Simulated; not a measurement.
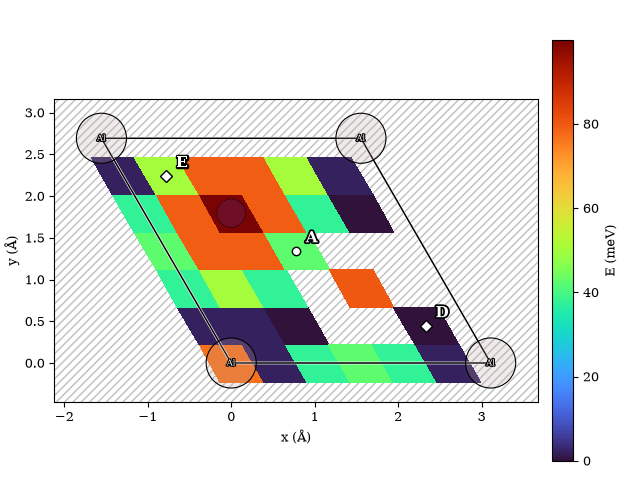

Cu on an AlN(001) slab cut from the P6_3mc phase, its upper half relaxed before the scan (32 atoms of substrate and one adsorbate in a 2 × 2 cell). Cu is moved over the surface cell at a fixed height above a rigid substrate; the origin of the map has the adsorbate above Al29; the height is held at 2.50 Å. Places are given modulo a cell vector. The map is drawn in real space over the plane of the surface. Grid: 6 × 6 points; 9 points were computed and 21 follow by symmetry. At 6 points there is no value. Places are given in fractions of the 1 × 1 surface cell. All energies are given in meV relative to the lowest grid point. Energies and slopes of some neighbouring points disagree (a jump in structure or state, or too coarse a mesh). The magnetic moment jumps between some neighbouring points. At a fixed height the lowest place need not be the adsorption site. Level of theory: DFT PBE+D3(BJ), scalar-relativistic, plane waves, PAW. Settings: cutoff 420 eV, k-mesh 6×6×1, gaussian smearing 0.05 eV, spin-polarised.

In the figure: one coloured cell a grid point, labelled circles for the atoms of the top layer and small ones for the second layer, the outline of one cell of the plane, hatched blanks where no value was computed, lettered points.

Q: Is D the lowest point of the computed grid?

A: Yes. D, at (5/6, 1/6) of the cell vectors [nearest 1 Al at 2.66 Å], has the lowest energy of the grid.

Q: Rank the lettered points by energy, lowest first.

A: D (0 meV), A (42 meV), E (50 meV).

PAW datasets: the set soft_1.

Run time: a run of the calculation behind this (33 atoms in its input) took 2.6 h (wall time) on 4 threads of Arm Neoverse N1. Launch command: `dft run input.yaml --threads 4 --pin off --max-ram 12288MiB --backend cpu --events-out ev --progress --plain --runs-dir out`. The host was shared, and the program was a development build.
